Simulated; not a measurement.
# Phonon dispersion of InTe

InTe (space group Fm3̄m, No. 225), a = 6.157 Å. The plot shows phonons computed with PBEsol from force constants that density-functional perturbation theory gave on 4 × 4 × 4 wavevectors (a plane-wave cutoff of 420 eV and 12 × 12 × 12 k-points), at the computed lattice constants. The density of states is smoothed a little.

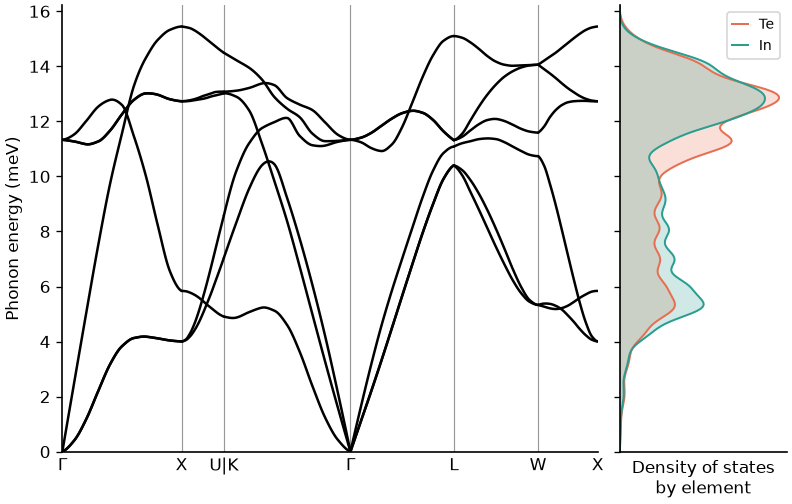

With two atoms in the primitive cell there are six branches, three of them acoustic. The highest frequency on these lines is 15.4 meV, at X. The zero-point energy comes to 15.4 meV per atom.

| point | frequencies (meV) |
| --- | --- |
| Γ | 0.0 (3×), 11.3 (3×) |
| X | 4.0 (2×), 5.8, 12.7 (2×), 15.4 |
| U, K | 4.9, 7.0, 8.6, 13.0, 13.1, 14.5 |
| L | 10.4 (2×), 11.1, 11.3 (2×), 15.1 |
| W | 5.3 (2×), 10.7, 11.6, 14.1 (2×) |

Cost of the run (DFPT phonons, PBEsol, InTe, 2 atoms, k-mesh 12×12×12, cutoff 420 eV, q-mesh 4×4×4): 4.5 min of wall time on 4 threads of Intel Xeon Platinum 8488C (Sapphire Rapids), shared host.
